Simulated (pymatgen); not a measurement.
# Na₆FeS₄: X-ray and neutron lines compared

Na₆FeS₄ in the hexagonal space group P6₃mc, with a = 8.947 Å and c = 6.947 Å (computed by DFT). The two patterns below are simulations from the same structure, for Co Kα₁ radiation (1.7890 Å) and neutrons of 1.909 Å (without magnetic scattering). The axis d doesn’t depend on the wavelength, so lines of the same planes stand at the same place.

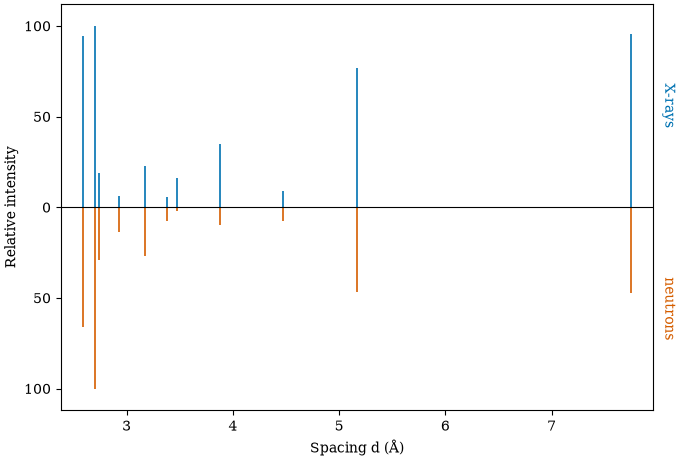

(211), at d = 2.699 Å, is the strongest line with both in the range shown. (100) goes from 96 % with X-rays to 47 % with neutrons. X-rays scatter from electrons, so Fe with 26 of them outweighs Na with 11, and the atoms' scattering falls off towards small d. Neutrons scatter from nuclei, without such a fall-off, and with scattering lengths that have nothing to do with the number of electrons: 9.4 fm for Fe, 2.8 fm for S and 3.6 fm for Na. The X-ray pattern was computed with the atoms at rest, the neutron pattern with B factors of 1.6 to 1.9 Å². Both patterns are scaled to their strongest line in the range shown; lines under about 1 % are missing. The structure is taken as given: this run doesn't tell whether it is the form that the compound takes at room conditions.

Wall times of the underlying runs (pymatgen, Na6FeS4), all on 1 thread of Arm Neoverse V2, shared host:

| run | wall time |
| --- | --- |
| X-ray powder pattern | 1.3 s |
| neutron powder pattern | 1.3 s |
